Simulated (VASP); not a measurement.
# A VASP study of GaS (PBEsol + D3(BJ)): structure first, properties next, part 2 of 7

Aim: relax GaS with PBEsol + D3(BJ), compute its properties on that cell and hold them against experiment. The start is a cell from a database of measured crystal structures.

VASP 6.6.1, plane waves and PAW; the level of theory is named at each step.

So far. Step 2 (Full relaxation (PBEsol + D3(BJ))): It ends with a largest force of 0.009 eV/Å and a pressure of 0.02 GPa. The volume lies -6.1 % from that of the database's start, which holds the thermal and zero-point expansion of its experiment. The relaxed cell has a = 3.532, c = 14.994 Å (conventional setting).

## 3. Second relaxation

Level of this step: PBEsol with D3(BJ); plane waves and PAW (Ga_d, S) (VASP).

The basis stayed that of the start cell while the cell moved. A rerun from the cell reached resets it; the error of the finite cutoff stays.

INCAR

```
SYSTEM = GaS
PREC = Accurate
ENCUT = 400
EDIFF = 1E-06
NELM = 100
ISMEAR = 0
SIGMA = 0.05
LREAL = .FALSE.
ALGO = Normal
GGA = PS
IVDW = 12
NBANDS = 47
LORBIT = 11
LWAVE = .FALSE.
LCHARG = .FALSE.
KPAR = 4
IBRION = 2
NSW = 60
ISIF = 3
EDIFFG = -0.01
```

POSCAR

```
GaS
1.0
    3.5318761398      0.0000000000      0.0000000000
   -1.7659380699      3.0586944601      0.0000000000
    0.0000000000      0.0000000000     14.9942721555
Ga S
4 4
Direct
    0.3333333333      0.6666666667      0.1694662633
    0.6666666667      0.3333333333      0.6694662633
    0.3333333333      0.6666666667      0.3305337367
    0.6666666667      0.3333333333      0.8305337367
    0.3333333333      0.6666666667      0.5967427434
    0.6666666667      0.3333333333      0.0967427434
    0.3333333333      0.6666666667      0.9032572566
    0.6666666667      0.3333333333      0.4032572566
```

KPOINTS

```
Automatic mesh
0
Gamma
6 6 2
0 0 0
```

PAW data sets: Ga_d and S (PBE family, release 64).

Launch:

```bash
> mpirun -np 4 vasp_std
```

What it wrote:

```text
[banner, memory and clock lines left out]
running    4 mpi-ranks, on    1 nodes
 distrk:  each k-point on    1 cores,    4 groups
 distr:  one band on    1 cores,    1 groups

 POSCAR found type information on POSCAR GaS
 POSCAR found :  2 types and       8 ions
 [... a notice as in an earlier step ...]

 LDA part: xc-table for (Slater+PW92), standard interpolation
 POSCAR, INCAR and KPOINTS ok, starting setup
 FFT: planning ... GRIDC
 FFT: planning ... GRID_SOFT
 FFT: planning ... GRID
 WAVECAR not read
 entering main loop
       N       E                     dE             d eps       ncg     rms          rms(c)
DAV:   1     0.693613239956E+03    0.69361E+03   -0.30206E+04  1448   0.209E+03
DAV:   2     0.827140259543E+02   -0.61090E+03   -0.58753E+03  1410   0.584E+02
DAV:   3    -0.285133271682E+02   -0.11123E+03   -0.10692E+03  1550   0.173E+02
DAV:   4    -0.367921430172E+02   -0.82788E+01   -0.82201E+01  1675   0.494E+01
DAV:   5    -0.370457120782E+02   -0.25357E+00   -0.25327E+00  1832   0.841E+00    0.137E+01
DAV:   6    -0.361952833488E+02    0.85043E+00   -0.14631E+00  1946   0.190E+01    0.873E+00
DAV:   7    -0.360963720695E+02    0.98911E-01   -0.12061E+00  1601   0.612E+00    0.113E+00
DAV:   8    -0.360850456519E+02    0.11326E-01   -0.24573E-01  1682   0.494E+00    0.140E+00
DAV:   9    -0.360859068096E+02   -0.86116E-03   -0.24207E-02  1671   0.105E+00    0.247E-01
DAV:  10    -0.360850804023E+02    0.82641E-03   -0.31786E-03  1875   0.416E-01    0.286E-01
DAV:  11    -0.360852306397E+02   -0.15024E-03   -0.23950E-03  1560   0.238E-01    0.868E-02
DAV:  12    -0.360851904015E+02    0.40238E-04   -0.26361E-04  1650   0.121E-01    0.255E-02
DAV:  13    -0.360852003240E+02   -0.99225E-05   -0.72600E-05  1709   0.477E-02    0.201E-02
DAV:  14    -0.360851980944E+02    0.22296E-05   -0.19184E-05  1603   0.339E-02    0.888E-03
DAV:  15    -0.360851984113E+02   -0.31696E-06   -0.31754E-06  1183   0.918E-03
   1 F= -.38141317E+02 E0= -.38141317E+02  d E =-.381413E+02
 curvature:   0.00 expect dE= 0.000E+00 dE for cont linesearch  0.000E+00
 trial: gam= 0.00000 g(F)=  0.112E-04 g(S)=  0.464E-04 ort = 0.000E+00 (trialstep = 0.100E+01)
 search vector abs. value=  0.576E-04
 reached required accuracy - stopping structural energy minimisation
```

It took 21 s on 4 MPI ranks of Intel Xeon 6975P-C (Granite Rapids), shared host; peak memory 1 GiB; 79 s of CPU time.

From OUTCAR (step 3):

```text
  LATTYP: Found a hexagonal cell.
 ALAT       =     3.5318761398
 C/A-ratio  =     4.2454127954

 Found     14 irreducible k-points:

   dimension x,y,z NGX =    24 NGY =   24 NGZ =   98
   dimension x,y,z NGXF=    48 NGYF=   48 NGZF=  196

   ENCUT  =  400.0 eV  29.40 Ry    5.42 a.u.   5.76  5.76 24.45*2*pi/ulx,y,z

   NELECT =      76.0000    total number of electrons

 E-fermi :   4.8151

 k-point     1 :       0.0000    0.0000    0.0000
  band No.  band energies     occupation
    ...
     34       3.0158      2.00000
     35       3.0158      2.00000
     36       3.1203      2.00000
     37       3.1203      2.00000
     38       4.5859      2.00000
     39       6.3382      0.00000
     40       7.0873      0.00000
     41       7.3718      0.00000
     42       7.6824      0.00000
     43       9.1074      0.00000
    ...

 k-point     2 :       0.1667    0.0000    0.0000
  band No.  band energies     occupation
    ...
     34       2.5409      2.00000
     35       2.6070      2.00000
     36       2.7620      2.00000
     37       3.2492      2.00000
     38       4.3088      2.00000
     39       7.4503      0.00000
     40       7.5156      0.00000
     41       7.7145      0.00000
     42       7.8792      0.00000
     43       9.0947      0.00000
    ...

 Edisp (eV)   -2.05612

  Total      -0.06109    -0.06109    -0.01511     0.00000    -0.00000     0.00000
  in kB      -0.60422    -0.60422    -0.14948     0.00000    -0.00000     0.00000
  external pressure =       -0.45 kB  Pullay stress =        0.00 kB

  energy-cutoff  :      400.00
  volume of cell :      161.98
      direct lattice vectors                 reciprocal lattice vectors
     3.531876140  0.000000000  0.000000000     0.283135637  0.163468436  0.000000000
    -1.765938070  3.058694460  0.000000000     0.000000000  0.326936872  0.000000000
     0.000000000  0.000000000 14.994272155     0.000000000  0.000000000  0.066692133

 POSITION                                       TOTAL-FORCE (eV/Angst)
 -----------------------------------------------------------------------------------
     -0.00000      2.03913      2.54102         0.000000     -0.000000     -0.000875
      1.76594      1.01956     10.03816         0.000000      0.000000     -0.000875
     -0.00000      2.03913      4.95611         0.000000      0.000000      0.000875
      1.76594      1.01956     12.45325        -0.000000      0.000000      0.000875
     -0.00000      2.03913      8.94772         0.000000     -0.000000     -0.007573
      1.76594      1.01956      1.45059        -0.000000      0.000000     -0.007573
     -0.00000      2.03913     13.54369         0.000000     -0.000000      0.007573
      1.76594      1.01956      6.04655        -0.000000      0.000000      0.007573
 -----------------------------------------------------------------------------------
    total drift:                               -0.000000      0.000000      0.000000

  FREE ENERGIE OF THE ION-ELECTRON SYSTEM (eV)
  ---------------------------------------------------
  free  energy   TOTEN  =       -38.1413167948 eV

  energy  without entropy=      -38.1413167948  energy(sigma->0) =      -38.14131679

 total charge
# of ion       s       p       d       tot
------------------------------------------
    1        0.879   0.810  10.025  11.714
    2        0.879   0.810  10.025  11.714
    3        0.879   0.810  10.025  11.714
    4        0.879   0.810  10.025  11.714
    5        1.343   2.369   0.000   3.712
    6        1.343   2.369   0.000   3.712
    7        1.343   2.369   0.000   3.712
    8        1.343   2.369   0.000   3.712
--------------------------------------------------
tot          8.890  12.714  40.098  61.702

[... 5 parts as in an earlier step ...]

[... 6 further parts left out ...]
```

Little changed from the start: no atom moved by 0.005 Å and no cell edge by 0.1 %.

This step gave:

| Property | Result |
| --- | --- |
| free energy (TOTEN) | -38.14 eV |
| pressure | -0.04526 GPa |
| SCF cycles over all ionic steps | 15 |

It ends with a largest force of 0.008 eV/Å and a pressure of -0.05 GPa. The volume moved by under 0.01 %: the run met its threshold at the first step.

## 4. Single point with fields (PBEsol + D3(BJ))

The relaxed cell gets a fresh self-consistent run, on a basis set for its own volume, to fix the density and to check the remaining stress.

INCAR: that of step 3 with these lines changed.

```diff
@@ -14,7 +14,5 @@
 LWAVE = .FALSE.
-LCHARG = .FALSE.
-KPAR = 4
-IBRION = 2
-NSW = 60
-ISIF = 3
-EDIFFG = -0.01
+LCHARG = .TRUE.
+ISIF = 2
+LELF = .TRUE.
+LVHAR = .TRUE.
```

POSCAR is that of step 3.

KPOINTS is that of step 3.

Launch:

```bash
> mpirun -np 4 vasp_std
```

What it wrote:

```text
[banner, memory and clock lines left out]
running    4 mpi-ranks, on    1 nodes
 distrk:  each k-point on    4 cores,    1 groups
 distr:  one band on    1 cores,    4 groups

 POSCAR found type information on POSCAR GaS
 POSCAR found :  2 types and       8 ions
 [... a notice as in an earlier step ...]

 LDA part: xc-table for (Slater+PW92), standard interpolation
|                                                                             |
|           W    W    AA    RRRRR   N    N  II  N    N   GGGG   !!!           |
|           W    W   A  A   R    R  NN   N  II  NN   N  G    G  !!!           |
|           W    W  A    A  R    R  N N  N  II  N N  N  G       !!!           |
|           W WW W  AAAAAA  RRRRR   N  N N  II  N  N N  G  GGG   !            |
|           WW  WW  A    A  R   R   N   NN  II  N   NN  G    G                |
|           W    W  A    A  R    R  N    N  II  N    N   GGGG   !!!           |
|                                                                             |
|     The number of bands has been changed from the values supplied in        |
|     The orbitals not found in the WAVECAR file will be initialized with     |
|     random numbers, which is usually adequate. For correlated               |
|     calculations, however, you should redo the groundstate calculation.     |
|     I found NBANDS = 47. Now, NBANDS = 48.                                  |
|                                                                             |

 POSCAR, INCAR and KPOINTS ok, starting setup
 FFT: planning ... GRIDC
 FFT: planning ... GRID_SOFT
 FFT: planning ... GRID
 WAVECAR not read
 entering main loop
       N       E                     dE             d eps       ncg     rms          rms(c)
DAV:   1     0.696073642553E+03    0.69607E+03   -0.30047E+04  1544   0.205E+03
DAV:   2     0.892249629007E+02   -0.60685E+03   -0.57870E+03  1400   0.586E+02
DAV:   3    -0.283237165797E+02   -0.11755E+03   -0.11319E+03  1592   0.173E+02
DAV:   4    -0.367552090722E+02   -0.84315E+01   -0.83654E+01  1720   0.497E+01
DAV:   5    -0.370424917463E+02   -0.28728E+00   -0.28697E+00  1840   0.887E+00    0.139E+01
DAV:   6    -0.361960800762E+02    0.84641E+00   -0.13816E+00  1984   0.186E+01    0.879E+00
DAV:   7    -0.360955071531E+02    0.10057E+00   -0.11721E+00  1672   0.592E+00    0.116E+00
DAV:   8    -0.360850522259E+02    0.10455E-01   -0.23562E-01  1712   0.472E+00    0.140E+00
DAV:   9    -0.360858068009E+02   -0.75457E-03   -0.23481E-02  1712   0.103E+00    0.246E-01
DAV:  10    -0.360850701661E+02    0.73663E-03   -0.27984E-03  1968   0.388E-01    0.259E-01
DAV:  11    -0.360852268975E+02   -0.15673E-03   -0.21334E-03  1576   0.209E-01    0.749E-02
DAV:  12    -0.360851904828E+02    0.36415E-04   -0.25333E-04  1600   0.971E-02    0.198E-02
DAV:  13    -0.360851998894E+02   -0.94065E-05   -0.62989E-05  1584   0.483E-02    0.187E-02
DAV:  14    -0.360851980980E+02    0.17914E-05   -0.20000E-05  1664   0.371E-02    0.817E-03
DAV:  15    -0.360851983756E+02   -0.27767E-06   -0.26326E-06  1192   0.827E-03
   1 F= -.38141317E+02 E0= -.38141317E+02  d E =-.291458E-12
```

Elapsed: 10 s, on 4 MPI ranks; peak memory 0.65 GiB; 40 s of CPU time.

Parts of OUTCAR (step 4):

```text
 Found     14 irreducible k-points:

   k-points           NKPTS =     14   k-points in BZ     NKDIM =     14   number of bands    NBANDS=     48

   NELECT =      76.0000    total number of electrons

 E-fermi :   4.8151

 k-point     1 :       0.0000    0.0000    0.0000
  band No.  band energies     occupation
    ...
     34       3.0157      2.00000
     35       3.0157      2.00000
     36       3.1203      2.00000
     37       3.1203      2.00000
     38       4.5859      2.00000
     39       6.3382      0.00000
     40       7.0873      0.00000
     41       7.3718      0.00000
     42       7.6824      0.00000
     43       9.1074      0.00000
    ...

 k-point     2 :       0.1667    0.0000    0.0000
  band No.  band energies     occupation
    ...
     34       2.5409      2.00000
     35       2.6070      2.00000
     36       2.7620      2.00000
     37       3.2492      2.00000
     38       4.3088      2.00000
     39       7.4503      0.00000
     40       7.5156      0.00000
     41       7.7145      0.00000
     42       7.8792      0.00000
     43       9.0946      0.00000
    ...

 Edisp (eV)   -2.05612

  Total      -0.05094    -0.05094    -0.00418     0.00000     0.00000     0.00000
  in kB      -0.50389    -0.50389    -0.04136     0.00000     0.00000     0.00000
  external pressure =       -0.35 kB  Pullay stress =        0.00 kB

 POSITION                                       TOTAL-FORCE (eV/Angst)
 -----------------------------------------------------------------------------------
     -0.00000      2.03913      2.54102        -0.000000      0.000000     -0.000823
      1.76594      1.01956     10.03816         0.000000     -0.000000     -0.000823
     -0.00000      2.03913      4.95611         0.000000      0.000000      0.000823
      1.76594      1.01956     12.45325        -0.000000     -0.000000      0.000823
     -0.00000      2.03913      8.94772         0.000000      0.000000     -0.007549
      1.76594      1.01956      1.45059        -0.000000      0.000000     -0.007549
     -0.00000      2.03913     13.54369         0.000000     -0.000000      0.007549
      1.76594      1.01956      6.04655        -0.000000      0.000000      0.007549
 -----------------------------------------------------------------------------------
    total drift:                               -0.000000      0.000000      0.000000

  FREE ENERGIE OF THE ION-ELECTRON SYSTEM (eV)
  ---------------------------------------------------
  free  energy   TOTEN  =       -38.1413167591 eV

  energy  without entropy=      -38.1413167591  energy(sigma->0) =      -38.14131676

[... 10 parts as in an earlier step ...]

[... 4 further parts left out ...]
```

Numbers from this step:

| Property | Result |
| --- | --- |
| SCF cycles | 15 |
| bands | 48 |
| pressure | -0.03497 GPa |

Valence electrons inside each PAW sphere by angular momentum. Sphere charges, by row:

| atom | s (e) | p (e) | d (e) | tot (e) |
| --- | --- | --- | --- | --- |
| Ga1 | 0.879 | 0.81 | 10.03 | 11.71 |
| Ga2 | 0.879 | 0.81 | 10.03 | 11.71 |
| Ga3 | 0.879 | 0.81 | 10.03 | 11.71 |
| Ga4 | 0.879 | 0.81 | 10.03 | 11.71 |
| S5 | 1.343 | 2.369 | 0 | 3.712 |
| S6 | 1.343 | 2.369 | 0 | 3.712 |
| S7 | 1.343 | 2.369 | 0 | 3.712 |
| S8 | 1.343 | 2.369 | 0 | 3.712 |

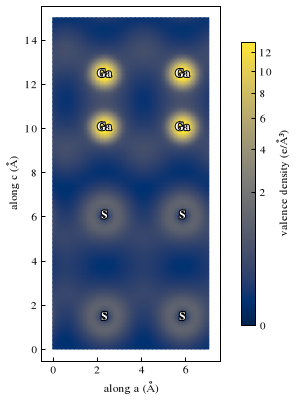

Valence density in the ac plane at fractional y = 0.333, with atoms of Ga and S within 0.2 Å of it. It is the smooth field of the valence electrons, not physical close to the nuclei. The colour scale is stretched toward low values.

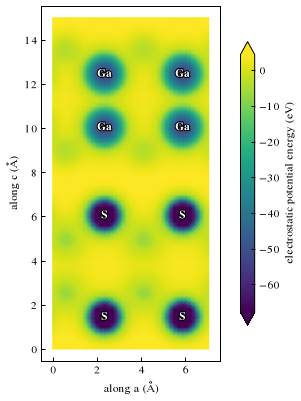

Electrostatic potential energy in the ac plane at fractional y = 0.333, with atoms of Ga and S within 0.2 Å of it. With pseudopotentials it is smooth inside the atoms' cores, unlike the true potential.

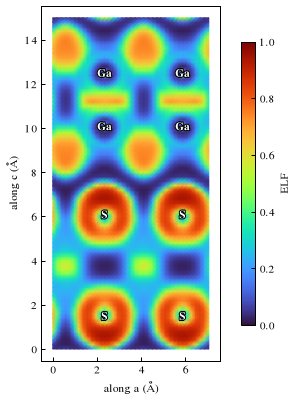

ELF in the ac plane at fractional y = 0.333, with atoms of Ga and S within 0.2 Å of it. It is the smooth field of the valence electrons, not physical close to the nuclei.

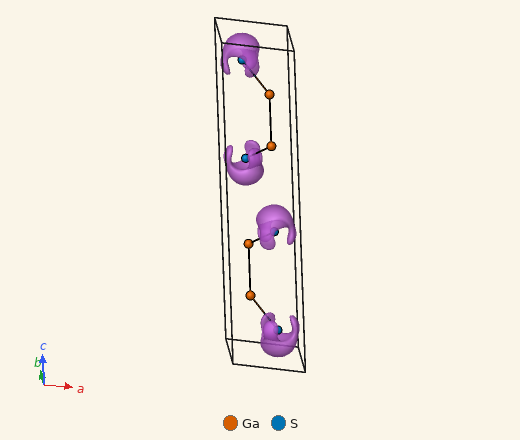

Surface of ELF = 0.85.

In this run the pressure is -0.03 GPa, small enough to go on.

(Continued in part 3 of 7.)

[Lines on the potential files, build, host, timing and source positions are cut from VASP's logs without a mark.]

[Logs are printed without paths, hosts, clocks, repeated set-up lines and the standing remarks that a program may print on its own settings, such as how far it seeks lower states.]

[Hosts, paths, dates, database ids (printed as entryN), source tags and the programs' standing remarks are cut or masked in the printed files.]

[A measured line is paired with the nearest computed mode of its activity, which favours agreement.]

[In band tables of VASP the shares of atoms and orbitals are scaled to a sum of 1 inside the atoms' spheres.]
